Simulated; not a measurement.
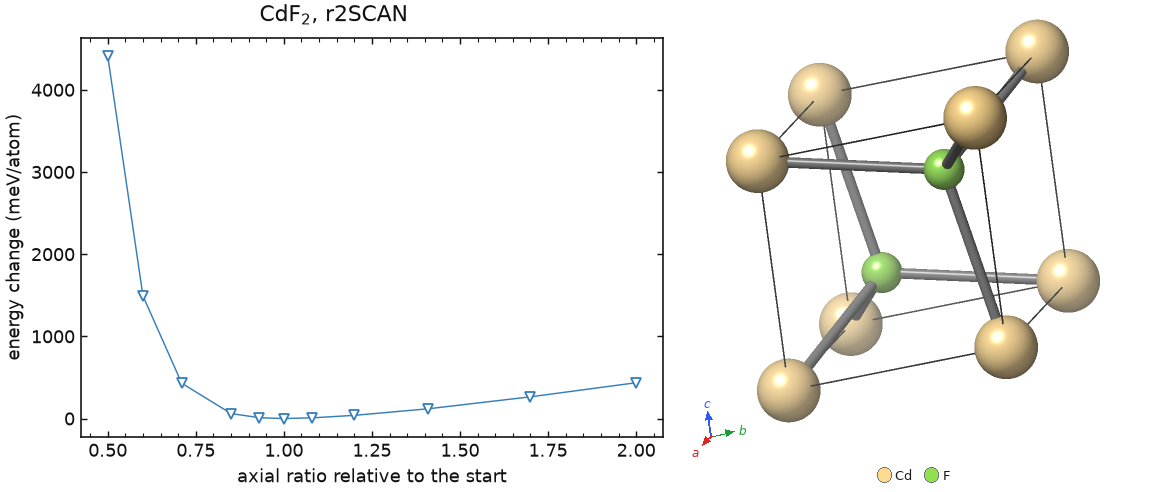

The picture above shows the energy change against relative axial ratio for CdF₂, space group Fm-3m (No. 225). The cell is drawn beside the plot.

Starting cell:
```yaml
crystal:
  lattice:
    - [0.00000, 2.69400, 2.69400]
    - [2.69400, 0.00000, 2.69400]
    - [2.69400, 2.69400, 0.00000]
  atoms:
    - { symbol: Cd, position: [0.00000, 0.00000, 0.00000] }
    - { symbol: F, position: [0.25000, 0.25000, 0.25000] }
    - { symbol: F, position: [0.75000, 0.75000, 0.75000] }
```

Method: deformation of a crystal at fixed volume, lengths along the axis scaled against those across it, fractional coordinates fixed, by plane-wave density functional theory with PAW datasets, free energies less that of the undisturbed cell, pressure positive in compression; scalar-relativistic. Level: r2SCAN, no spin polarisation.

wave cutoff 500 eV; k mesh 8×8×8; occupations Gaussian; smearing width 0.05 eV; k shift (0, 0, 0) (mesh steps); start as given; path trigonal; axis direction (0.5774, 0.5774, 0.5774) (Cartesian unit vector).

From this curve and the settings, what does the calculation give for the pressure and gap on the k mesh at the same points?

The pressure goes from 153 GPa at relative axial ratio 0.50 to 23 GPa at 2.00, not monotonically, with a low of 0 GPa at 1.00. The gap on the k mesh stays open and runs from 6.498 eV at relative axial ratio 0.50 to 4.141 eV at 2.00, with its least value, 3.794 eV, at 1.00.

```json
{"axial ratio relative to the start": "0.50", "pressure (GPa)": "153", "gap on the k mesh (eV)": "6.498"}
{"axial ratio relative to the start": "0.60", "pressure (GPa)": "65", "gap on the k mesh (eV)": "5.181"}
{"axial ratio relative to the start": "0.71", "pressure (GPa)": "24", "gap on the k mesh (eV)": "4.227"}
{"axial ratio relative to the start": "0.85", "pressure (GPa)": "4", "gap on the k mesh (eV)": "3.816"}
{"axial ratio relative to the start": "0.93", "pressure (GPa)": "1", "gap on the k mesh (eV)": "3.819"}
{"axial ratio relative to the start": "1.00", "pressure (GPa)": "0", "gap on the k mesh (eV)": "3.794"}
{"axial ratio relative to the start": "1.08", "pressure (GPa)": "1", "gap on the k mesh (eV)": "3.826"}
{"axial ratio relative to the start": "1.20", "pressure (GPa)": "4", "gap on the k mesh (eV)": "3.853"}
{"axial ratio relative to the start": "1.41", "pressure (GPa)": "10", "gap on the k mesh (eV)": "3.987"}
{"axial ratio relative to the start": "1.70", "pressure (GPa)": "19", "gap on the k mesh (eV)": "4.105"}
{"axial ratio relative to the start": "2.00", "pressure (GPa)": "23", "gap on the k mesh (eV)": "4.141"}
```

Limits of the calculation: reference crystal is not relaxed.

Timing: 11 of the runs behind this (r2SCAN single point; inputs of 3 atoms) took 2 to 6.3 s of wall time each (median 3.2 s), on one thread of virtual AMD Turin (Zen 5). Launch command: `dft run input.yaml --threads 1 --pin off --max-ram 2560MiB --backend cpu --events-out ev --progress --plain --runs-dir out`. The hosts were shared with other jobs. The program was a development build.
